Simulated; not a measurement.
# Relaxation around a Mg vacancy in MgS

A Mg vacancy in MgS, a crystal with space group Fm3̄m: neutral, in a supercell of 53 atoms. The atoms were relaxed with PBEsol.

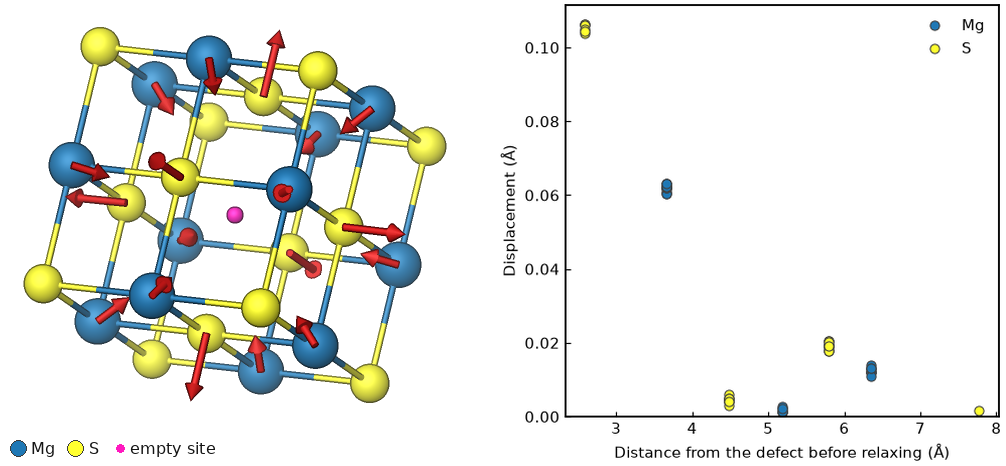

Left: the surroundings of the defect before relaxing, with arrows 14 times as long as the displacements. Right: how far each atom moves.

The nearest neighbours of the empty site are six S. Their distance from it grows from 2.59 to 2.70 Å on average. The largest displacement is 0.11 Å; beyond 5.5 Å, half the shortest distance between a defect and its periodic image, no atom moves by more than 0.03 Å.

The run (relaxation of atoms, PBEsol, Mg26S27, 53 atoms, k-mesh 1×1×1, cutoff 420 eV) took 24 s on 4 threads of Arm Neoverse V1, shared host.
